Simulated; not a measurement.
**Charge state 0 of As_Cl in ThCl4 (I4_1/amd)**

One charge state (0) of a substitutional impurity in ThCl4 (I4_1/amd), run in a cell of 40 host atoms with 1 Cl taken out and 1 As put in.

Method: plane-wave PAW DFT, PBEsol; relaxation and single points of a defect supercell.

### 1. The starting structure

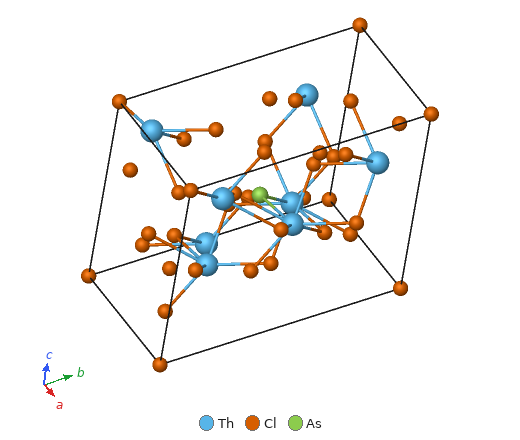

Start, viewed slightly off an axis; thorium blue, chlorine orange, arsenic green. Bonds to atoms that aren't drawn are left out. Some periodic images of atoms are drawn too.

The cell holds 40 atoms: 8 Th, 31 Cl and 1 As. Its edges and angles: a = 11.295 Å, b = 11.295 Å, c = 11.947 Å, α = 58.1°, β = 58.1°, γ = 63.9°. It derives from ThCl4 (space group I4_1/amd). Nearest the centre at fractional (0.621, 0.306, 0.694): As11 at 0.00 Å, Th7 at 2.71 Å, Th4 at 2.89 Å, Cl36 at 3.13 Å, Cl24 at 3.16 Å, Cl19 at 3.46 Å, Cl30 at 3.46 Å, Cl13 at 3.61 Å.

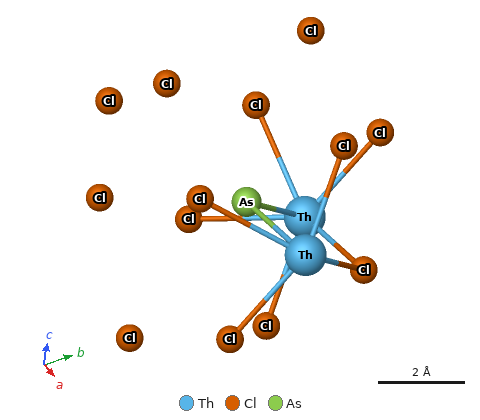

The atoms within 5 Å of the centre. Bonds to atoms that aren't drawn are left out.

The host's dielectric constants go in as inputs: (4.06, 4.06, 3.65) for the electrons alone, (11.69, 11.69, 6.61) with the ions, from a response run on this crystal (DFPT, PBEsol) at that run's own cell.

The cell's shortest repeat is 11.3 Å.

### 2. Relaxation, PBEsol

Each atom starts 0.05 Å or so off its site in a random direction: a symmetric start keeps its symmetry, and would miss off-centre moves and Jahn–Teller distortions. Forces are taken at one point at (¼, ¼, ¼).

q0.relax/input.yaml

```yaml
crystal:
  lattice:
    - [0.0, 8.44763865, 7.49706721]
    - [8.44763865, 0.0, 7.49706721]
    - [8.44763865, 8.44763865, 0.0]
  atoms:
    - { symbol: Th, position: [0.125, 0.625, 0.875] }
    - { symbol: Th, position: [0.375, 0.875, 0.125] }
    - { symbol: Th, position: [0.625, 0.125, 0.375] }
    - { symbol: Th, position: [0.875, 0.375, 0.625] }
    - { symbol: Th, position: [0.0, 0.0, 0.0] }
    - { symbol: Th, position: [0.25, 0.25, 0.25] }
    - { symbol: Th, position: [0.5, 0.5, 0.5] }
    - { symbol: Th, position: [0.75, 0.75, 0.75] }
    - { symbol: Cl, position: [0.12067919, 0.80618994, 0.19381006] }
    - { symbol: Cl, position: [0.37067919, 0.05618994, 0.44381006] }
    - { symbol: As, position: [0.62067919, 0.30618994, 0.69381006] }
    - { symbol: Cl, position: [0.87067919, 0.55618994, 0.94381006] }
    - { symbol: Cl, position: [0.24567919, 0.43118994, 0.75432081] }
    - { symbol: Cl, position: [0.49567919, 0.68118994, 0.00432081] }
    - { symbol: Cl, position: [0.74567919, 0.93118994, 0.25432081] }
    - { symbol: Cl, position: [0.99567919, 0.18118994, 0.50432081] }
    - { symbol: Cl, position: [0.12932081, 0.44381006, 0.37067919] }
    - { symbol: Cl, position: [0.37932081, 0.69381006, 0.62067919] }
    - { symbol: Cl, position: [0.62932081, 0.94381006, 0.87067919] }
    - { symbol: Cl, position: [0.87932081, 0.19381006, 0.12067919] }
    - { symbol: Cl, position: [0.00432081, 0.81881006, 0.68118994] }
    - { symbol: Cl, position: [0.25432081, 0.06881006, 0.93118994] }
    - { symbol: Cl, position: [0.50432081, 0.31881006, 0.18118994] }
    - { symbol: Cl, position: [0.75432081, 0.56881006, 0.43118994] }
    - { symbol: Cl, position: [0.06881006, 0.25432081, 0.74567919] }
    - { symbol: Cl, position: [0.31881006, 0.50432081, 0.99567919] }
    - { symbol: Cl, position: [0.56881006, 0.75432081, 0.24567919] }
    - { symbol: Cl, position: [0.81881006, 0.00432081, 0.49567919] }
    - { symbol: Cl, position: [0.19381006, 0.87932081, 0.80618994] }
    - { symbol: Cl, position: [0.44381006, 0.12932081, 0.05618994] }
    - { symbol: Cl, position: [0.69381006, 0.37932081, 0.30618994] }
    - { symbol: Cl, position: [0.94381006, 0.62932081, 0.55618994] }
    - { symbol: Cl, position: [0.05618994, 0.37067919, 0.12932081] }
    - { symbol: Cl, position: [0.30618994, 0.62067919, 0.37932081] }
    - { symbol: Cl, position: [0.55618994, 0.87067919, 0.62932081] }
    - { symbol: Cl, position: [0.80618994, 0.12067919, 0.87932081] }
    - { symbol: Cl, position: [0.18118994, 0.99567919, 0.31881006] }
    - { symbol: Cl, position: [0.43118994, 0.24567919, 0.56881006] }
    - { symbol: Cl, position: [0.68118994, 0.49567919, 0.81881006] }
    - { symbol: Cl, position: [0.93118994, 0.74567919, 0.06881006] }
  host:
    repeats: [1, 1, 1]
    atoms:
      - { symbol: Th, position: [0.125, 0.625, 0.875] }
      - { symbol: Th, position: [0.375, 0.875, 0.125] }
      # ... 38 more atoms of the perfect host
basis:
  ecutwfc: 420
  xc_grid: 2
hamiltonian:
  xc: pbesol
kpoints:
  mp_grid: { grid: [1, 1, 1], shift: [0.25, 0.25, 0.25] }
scf:
  occupations: { method: fixed }
  max_iter: 60
output:
  forces: true
  charged_corrections:
    epsilon: [4.06, 4.06, 3.65]
    static_epsilon: [11.69, 11.69, 6.61]
    defect_position: [0.620679, 0.30619, 0.69381]
relax:
  f_tol: 0.02
  max_steps: 80
  random_displacement: { amplitude: 0.05, seed: 494 }
checkpoint:
  write: "../q0.relax.run"
  compress: false
  write_wavefunctions: true
  write_every: 100000
```

The run is started by

```bash
$ dft run input.yaml --threads 4 --pin off --max-ram 7536MiB --backend cpu --events-out ev --progress --plain --runs-dir out
```

Numbers of over 12 decimals in the logs are rounded to 6 here.

Output:

```text
[... repeated set-up lines and file paths are left out, and long positions are rounded to six places ...]
Engine: dft, aarch64-unknown-linux-gnu
Pseudopotentials: kind: paw
Pseudopotential: Th, paw, valence charge 12, recommended cutoff 420 eV (normal), Th.paw
Pseudopotential: Cl, paw, valence charge 7, recommended cutoff 420 eV (normal), Cl.paw
Pseudopotential: As, paw, valence charge 15, recommended cutoff 420 eV (normal), As.paw
Functional definition: PBEsol
  exchange = pbesol_x
  correlation = pbesol_c
Crystal: 40 atoms, lattice volume = 1070.020 Å³
Basis set: ecut = 420 eV, 20853 PW (Γ), exchange–correlation on 160×160×160 points (8 copies of the dense FFT grid, shifted against one another)
Bands: 204, of which v1, the nominal top of the filled ones, is band 164 counted from 1 (163 counted from 0)
Symmetry: 1 space group operations
k-points: 1
Non-local potential: Th, projectors of the file, l = 0: 3, l = 1: 2, l = 2: 2, l = 3: 3
Non-local potential: Cl, projectors of the file, l = 0: 2, l = 1: 2, l = 2: 2
Non-local potential: As, projectors of the file, l = 0: 2, l = 1: 2, l = 2: 3, l = 3: 1
PAW form: soft (Blöchl's): semilocal exchange-correlation on the pseudo side does not see the compensation charge
PAW frozen core: Th, regenerated for the run's functional, and the local potential with it (the file was generated under x = pbe(κ = 0.804, μ = 0.219515), c = pbe(β = 0.066725))
PAW frozen core: Cl, regenerated for the run's functional, and the local potential with it (the file was generated under x = pbe(κ = 0.804, μ = 0.219515), c = pbe(β = 0.066725))
PAW frozen core: As, regenerated for the run's functional, and the local potential with it (the file was generated under x = pbe(κ = 0.804, μ = 0.219515), c = pbe(β = 0.066725))
PAW one-centre angular grid: Th, 590 points (default); XC on 64 Gauss nodes
PAW one-centre angular grid: Cl, 110 points (default); XC on 64 Gauss nodes
PAW one-centre angular grid: As, 590 points (default); XC on 64 Gauss nodes
Initial density: superposition of atomic densities (neutral atoms: chi_scale 0, normalization atom), corrected by the library's trained network
Initial wavefunctions: pseudopotential atomic-orbital guess
Functional: x = pbesol(κ = 0.804, μ = 0.123457), c = pbesol(β = 0.046)
SCF iter   1: F=—  HF=-142228.247885 eV  |F-HF|=—  |Δ(HF+E_count)|=         —  Δρ=7.90e-3  dr2=8.68e-1  ethr=1.77e-3  ⟨swp⟩=4.0  Hψ=629  notcnv=0  defer=35
preconditioner: auto → Resta (q_TF=auto, 2.240 Å⁻¹)  ε∞=4.7  [insulator: Δε(μ)=0.140 eV  Ē_g=10.268 eV  n_scr=192 (ndim 8)  ℏωp=19.7 eV  f_vac=0.061  ε∞_Penn≈4.7]
SCF iter   2: F=—  HF=-142228.148879 eV  |F-HF|=—  |Δ(HF+E_count)|=   9.90e-2  Δρ=1.14e-2  dr2=1.78e0  ethr=2.65e-4  ⟨swp⟩=3.0  Hψ=327  notcnv=0  defer=35
SCF iter   3: F=—  HF=-142228.140216 eV  |F-HF|=—  |Δ(HF+E_count)|=   8.66e-3  Δρ=5.49e-3  dr2=4.00e-1  ethr=2.65e-4  ⟨swp⟩=2.0  Hψ=268  notcnv=0  defer=36
SCF iter   4: F=—  HF=-142228.114957 eV  |F-HF|=—  |Δ(HF+E_count)|=   2.53e-2  Δρ=4.52e-3  dr2=2.83e-1  ethr=1.22e-4  ⟨swp⟩=2.0  Hψ=172  notcnv=0  defer=36
SCF iter   5: F=—  HF=-142228.129913 eV  |F-HF|=—  |Δ(HF+E_count)|=   1.50e-2  Δρ=1.04e-2  dr2=1.48e0  ethr=8.62e-5  ⟨swp⟩=2.0  Hψ=269  notcnv=0  defer=38  recentre
SCF iter   6: F=—  HF=-142228.125296 eV  |F-HF|=—  |Δ(HF+E_count)|=   4.62e-3  Δρ=1.06e-2  dr2=1.56e0  ethr=8.62e-5  ⟨swp⟩=1.0  Hψ=171  notcnv=0  defer=33
SCF iter   7: F=—  HF=-142228.115637 eV  |F-HF|=—  |Δ(HF+E_count)|=   9.66e-3  Δρ=4.27e-3  dr2=2.57e-1  ethr=8.62e-5  ⟨swp⟩=2.0  Hψ=268  notcnv=0  defer=33
SCF iter   8: F=—  HF=-142228.108247 eV  |F-HF|=—  |Δ(HF+E_count)|=   7.39e-3  Δρ=4.05e-3  dr2=2.31e-1  ethr=7.84e-5  ⟨swp⟩=1.0  Hψ=171  notcnv=0  defer=33
SCF iter   9: F=—  HF=-142228.098028 eV  |F-HF|=—  |Δ(HF+E_count)|=   1.02e-2  Δρ=3.28e-3  dr2=1.53e-1  ethr=7.04e-5  ⟨swp⟩=1.0  Hψ=171  notcnv=0  defer=33
SCF iter  10: F=—  HF=-142228.101189 eV  |F-HF|=—  |Δ(HF+E_count)|=   3.16e-3  Δρ=8.54e-3  dr2=1.02e0  ethr=4.65e-5  ⟨swp⟩=2.0  Hψ=172  notcnv=0  defer=33  recentre
SCF iter  11: F=—  HF=-142228.094768 eV  |F-HF|=—  |Δ(HF+E_count)|=   6.42e-3  Δρ=8.41e-4  dr2=9.71e-3  ethr=4.65e-5  ⟨swp⟩=1.0  Hψ=171  notcnv=0  defer=33
SCF iter  12: F=—  HF=-142228.096396 eV  |F-HF|=—  |Δ(HF+E_count)|=   1.63e-3  Δρ=1.73e-3  dr2=4.23e-2  ethr=2.96e-6  ⟨swp⟩=1.0  Hψ=204  notcnv=0  defer=35
SCF iter  13: F=—  HF=-142228.095993 eV  |F-HF|=—  |Δ(HF+E_count)|=   4.03e-4  Δρ=7.92e-5  dr2=8.22e-5  ethr=2.96e-6  ⟨swp⟩=1.0  Hψ=171  notcnv=0  defer=35
SCF iter  14: F=—  HF=-142228.096291 eV  |F-HF|=—  |Δ(HF+E_count)|=   2.98e-4  Δρ=1.56e-3  dr2=3.40e-2  ethr=2.50e-8  ⟨swp⟩=2.0  Hψ=267  notcnv=0  defer=35
SCF iter  15: F=—  HF=-142228.096063 eV  |F-HF|=—  |Δ(HF+E_count)|=   2.28e-4  Δρ=8.21e-4  dr2=9.51e-3  ethr=2.50e-8  ⟨swp⟩=2.0  Hψ=267  notcnv=0  defer=35
SCF iter  16: F=—  HF=-142228.095995 eV  |F-HF|=—  |Δ(HF+E_count)|=   6.80e-5  Δρ=1.59e-4  dr2=3.54e-4  ethr=2.50e-8  ⟨swp⟩=2.0  Hψ=267  notcnv=0  defer=35
SCF iter  17: F=—  HF=-142228.095993 eV  |F-HF|=—  |Δ(HF+E_count)|=   2.02e-6  Δρ=3.84e-5  dr2=2.02e-5  ethr=2.50e-8  ⟨swp⟩=1.0  Hψ=171  notcnv=0  defer=35
SCF iter  18: F=-142228.095989 eV  HF=-142228.095993 eV  |F-HF|=3.81e-6  |Δ(HF+E_count)|=   4.00e-8  Δρ=2.14e-5  dr2=6.51e-6  ethr=3.05e-9  ⟨swp⟩=2.0  Hψ=475  notcnv=0
SCF 1 converged in 18 iterations: F = -142228.095989 eV  dr2 = 6.51e-6
  greatest PAW one-centre occupation: 0.999 electrons in one spin orbital (limit 2), on the As atom at site 10 (counted from 0), in its partial waves of l = 2
relax step   1: F+E_penalty+E_count = -142228.09598907 eV  Δ(F+E_penalty+E_count) = +0.000e0 eV  max|allowed force component| = 1.110e0 eV/Å  Δτ_max = 0.0000 Å  (18 SCF iters, dr2 threshold 1.00e-5 eV, accepted)
[... the SCF cycles and remarks between the steps are left out from here to the last step ...]
relax step   2: F+E_penalty+E_count = -142228.56768926 eV  Δ(F+E_penalty+E_count) = -4.717e-1 eV  max|allowed force component| = 9.571e-1 eV/Å  Δτ_max = 0.1947 Å  (19 SCF iters, dr2 threshold 7.70e-5 eV, accepted)
relax step   3: F+E_penalty+E_count = -142229.04228101 eV  Δ(F+E_penalty+E_count) = -4.746e-1 eV  max|allowed force component| = 1.209e0 eV/Å  Δτ_max = 0.1962 Å  (6 SCF iters, dr2 threshold 5.73e-5 eV, accepted)
relax step   4: F+E_penalty+E_count = -142229.35104275 eV  Δ(F+E_penalty+E_count) = -3.088e-1 eV  max|allowed force component| = 4.218e-1 eV/Å  Δτ_max = 0.1848 Å  (5 SCF iters, dr2 threshold 1.00e-4 eV, accepted)
[...]
relax step  13: F+E_penalty+E_count = -142229.44951348 eV  Δ(F+E_penalty+E_count) = -9.891e-4 eV  max|allowed force component| = 7.442e-3 eV/Å  Δτ_max = 0.0310 Å  (7 SCF iters, accepted)
SCF iter   1: F=—  HF=-142229.448590 eV  |F-HF|=—  |Δ(HF+E_count)|=         —  Δρ=3.87e-4  dr2=1.47e-3  ethr=5.04e-6  ⟨swp⟩=7.0  Hψ=445  notcnv=0  defer=38
SCF iter   2: F=—  HF=-142229.448341 eV  |F-HF|=—  |Δ(HF+E_count)|=   2.49e-4  Δρ=1.88e-4  dr2=2.99e-4  ethr=4.48e-7  ⟨swp⟩=2.0  Hψ=374  notcnv=0  defer=38
SCF iter   3: F=—  HF=-142229.448322 eV  |F-HF|=—  |Δ(HF+E_count)|=   1.91e-5  Δρ=4.04e-5  dr2=1.85e-5  ethr=9.11e-8  ⟨swp⟩=2.0  Hψ=327  notcnv=0  defer=37
SCF iter   4: F=—  HF=-142229.449577 eV  |F-HF|=—  |Δ(HF+E_count)|=   1.26e-3  Δρ=1.14e-5  dr2=3.79e-6  ethr=5.65e-9  ⟨swp⟩=3.0  Hψ=268  notcnv=0  defer=36
SCF iter   5: F=—  HF=-142229.449577 eV  |F-HF|=—  |Δ(HF+E_count)|=   9.11e-8  Δρ=4.28e-6  dr2=3.84e-7  ethr=1.15e-9  ⟨swp⟩=4.0  Hψ=330  notcnv=0  defer=36
SCF iter   6: F=-142229.449577 eV  HF=-142229.449577 eV  |F-HF|=1.73e-8  |Δ(HF+E_count)|=   1.37e-7  Δρ=1.47e-6  dr2=4.74e-8  ethr=3.05e-11  ⟨swp⟩=7.0  Hψ=698  notcnv=0
SCF 14 converged in 6 iterations: F = -142229.449577 eV  dr2 = 4.74e-8
relax step  14: F+E_penalty+E_count = -142229.44957688 eV  Δ(F+E_penalty+E_count) = -6.340e-5 eV  max|allowed force component| = 1.159e-2 eV/Å  Δτ_max = 0.0216 Å  (6 SCF iters, accepted)
NSCF: frozen V_eff on 1 k-points
the band table was solved once a step of the walk had ended and its energy, with any forces and stress, was formed, with the checks that follow a solve (1045 applications of the Hamiltonian). They found nothing against the state; [...]
SCF converged after 6 iterations
Free energy (F): -142229.449577 eV
Harris-Foulkes:  -142229.449577 eV  (|F-HF|=1.73e-8)
Internal energy: -142229.449577 eV  (E = F + TS)
E sigma→0 (E₀):  -142229.449577 eV
Fermi energy:    6.308623 eV
--- Per-component energies (eV) ---
  E_band       = -1473.205766
  E_kinetic    = 6904.764225
  E_local      = -14786.611198  (includes V_loc(G=0)·N_el)
  E_nonlocal   = 1506.373315
  E_hartree    = 5116.473886
  E_xc         = -6456.245369
  E_vxc        = -5268.606573  (∫ρ·V_xc dr)
  E_paw        = -116676.060410  (= ΣΔE_a)
  E_vpaw       = -62.074825  (= ΣTr[D̂ρ^β])
  E_aug_tail   = 0.002920  (compensation charges beyond the density's cutoff)
  E_ewald      = -17842.643399
  E_core_change = 4.496453  (= ΣΔE_core)
  E_smearing   = -0.000000  (= −TS)
  E_closure    = 0.000000  (closes the sum)
  Σ components = -142229.449577   (vs F -142229.449577, Δ=0.00e0)
--- Forces (eV/Å), atoms counted from 1 ---
  atom   1  Th     0.00550312     0.00346652     0.00346909
  atom   2  Th    -0.00182280    -0.00222797     0.00215788
  atom   3  Th     0.00241734     0.00339411     0.00066069
  atom   4  Th    -0.00107066    -0.00969951     0.00300337
  atom   5  Th    -0.00282775     0.00483230    -0.00267210
  atom   6  Th     0.00052986    -0.00386013    -0.00287351
  atom   7  Th     0.00284545     0.01158756     0.00699402
  atom   8  Th    -0.00332050     0.00020419     0.00026049
  atom   9  Cl     0.00051100    -0.00155307    -0.00060263
  atom  10  Cl     0.00236928    -0.00242950     0.00010002
  atom  11  As    -0.00041593     0.00155830    -0.00919813
  atom  12  Cl    -0.00160492    -0.00200555    -0.00232182
  atom  13  Cl    -0.00017274     0.00002678     0.00032258
  atom  14  Cl     0.00237146     0.00177916    -0.00187183
  atom  15  Cl    -0.00161444    -0.00285500     0.00155326
  atom  16  Cl    -0.00036477     0.00366458     0.00425008
  atom  17  Cl    -0.00049722     0.00541806    -0.00126644
  atom  18  Cl    -0.00339647    -0.00077368     0.00156869
  atom  19  Cl    -0.00024432    -0.00129892     0.00068565
  atom  20  Cl    -0.00011484    -0.00243288     0.00076663
  atom  21  Cl    -0.00019844     0.00053947     0.00133032
  atom  22  Cl     0.00203773     0.00207467     0.00257475
  atom  23  Cl    -0.00080733     0.00269569     0.00047725
  atom  24  Cl    -0.00026492    -0.00045881     0.00271348
  atom  25  Cl     0.00124411    -0.00008411    -0.00149934
  atom  26  Cl    -0.00307466    -0.00142892     0.00053630
  atom  27  Cl     0.00090826    -0.00189740    -0.00326291
  atom  28  Cl     0.00243376    -0.00035243    -0.00078742
  atom  29  Cl    -0.00091292    -0.00029336    -0.00182815
  atom  30  Cl     0.00232531    -0.00213322    -0.00033664
  atom  31  Cl    -0.00170682    -0.00290800    -0.00160840
  atom  32  Cl    -0.00046836     0.00267969     0.00082787
  atom  33  Cl    -0.00512154     0.00222947    -0.00190612
  atom  34  Cl     0.00006123    -0.00087622    -0.00068011
  atom  35  Cl     0.00360552    -0.00207745     0.00108737
  atom  36  Cl     0.00263808    -0.00100802     0.00075200
  atom  37  Cl    -0.00026782    -0.00226812    -0.00160216
  atom  38  Cl    -0.00262628    -0.00022532    -0.00180883
  atom  39  Cl     0.00089420     0.00121366    -0.00104625
  atom  40  Cl     0.00025418    -0.00220806     0.00115260
  max |Σ_I F_I| component: 7.16e-5 eV/Å
--- Band table (eV) ---
  k-point 0: bands = ["-33.6778", "-33.6749", "-33.6609", "-33.6504", [... 196 left out ...] "8.5399", "8.5543", "8.5680", "8.5835"]
--- Relaxed structure (14 steps of the walk, 14 accepted, 0 SCFs on fresh bases) ---
  F+E_penalty+E_count = -142229.44957688 eV   max|allowed force component| = 1.159e-2 eV/Å
  atoms:
    - { symbol: Th, position: [0.123507, 0.623172, 0.876966] }
    - { symbol: Th, position: [0.379189, 0.875795, 0.120171] }
    - { symbol: Th, position: [0.628126, 0.123065, 0.373034] }
    - { symbol: Th, position: [0.898739, 0.368630, 0.628001] }
    - { symbol: Th, position: [0.001706, -0.005224, 0.002183] }
    - { symbol: Th, position: [0.255115, 0.249531, 0.246789] }
    - { symbol: Th, position: [0.471901, 0.496123, 0.501891] }
    - { symbol: Th, position: [0.755327, 0.750499, 0.748108] }
    - { symbol: Cl, position: [0.114134, 0.816202, 0.199411] }
    - { symbol: Cl, position: [0.378473, 0.053050, 0.440284] }
    - { symbol: As, position: [0.629705, 0.349122, 0.680888] }
    - { symbol: Cl, position: [0.859720, 0.570333, 0.958405] }
    - { symbol: Cl, position: [0.220924, 0.435333, 0.752473] }
    - { symbol: Cl, position: [0.490776, 0.692641, -0.010568] }
    - { symbol: Cl, position: [0.746583, 0.927225, 0.254349] }
    - { symbol: Cl, position: [1.017275, 0.172947, 0.506789] }
    - { symbol: Cl, position: [0.113606, 0.464371, 0.345484] }
    - { symbol: Cl, position: [0.353940, 0.702674, 0.611224] }
    - { symbol: Cl, position: [0.626901, 0.953239, 0.862266] }
    - { symbol: Cl, position: [0.874129, 0.198488, 0.112939] }
    - { symbol: Cl, position: [-0.000967, 0.824120, 0.685649] }
    - { symbol: Cl, position: [0.250073, 0.074398, 0.939111] }
    - { symbol: Cl, position: [0.496134, 0.327231, 0.188173] }
    - { symbol: Cl, position: [0.704416, 0.558036, 0.490528] }
    - { symbol: Cl, position: [0.094929, 0.231291, 0.740429] }
    - { symbol: Cl, position: [0.330195, 0.496094, 0.982474] }
    - { symbol: Cl, position: [0.565341, 0.745382, 0.251562] }
    - { symbol: Cl, position: [0.821426, 0.008242, 0.492012] }
    - { symbol: Cl, position: [0.201524, 0.868691, 0.813969] }
    - { symbol: Cl, position: [0.450467, 0.131069, 0.049928] }
    - { symbol: Cl, position: [0.686470, 0.377919, 0.308731] }
    - { symbol: Cl, position: [0.951452, 0.635161, 0.548945] }
    - { symbol: Cl, position: [0.061341, 0.362962, 0.127655] }
    - { symbol: Cl, position: [0.308380, 0.609839, 0.354632] }
    - { symbol: Cl, position: [0.569426, 0.859022, 0.620724] }
    - { symbol: Cl, position: [0.814153, 0.116499, 0.874631] }
    - { symbol: Cl, position: [0.191807, 0.989797, 0.319326] }
    - { symbol: Cl, position: [0.436184, 0.226070, 0.582812] }
    - { symbol: Cl, position: [0.716539, 0.480594, 0.835204] }
    - { symbol: Cl, position: [0.937006, 0.736381, 0.079429] }
```

It took 1.7 min on 4 threads of Arm Neoverse V2, shared host; peak memory 1.6 GiB; 6.6 min of CPU time.

(Part 1 of 2 ends here.)

[Logs are printed without paths, hosts, clocks, repeated set-up lines and the standing remarks that a program may print on its own settings, such as how far it seeks lower states.]

[Hosts, paths, dates, database ids (printed as entryN), source tags and the programs' standing remarks are cut or masked in the printed files.]

[A defect's name tells the site on which it was built; relaxed atoms can leave that site.]

[For some hosts the program warned that the k-mesh of the response run may be too coarse for force constants and the static dielectric constant; such warnings are not shown here.]
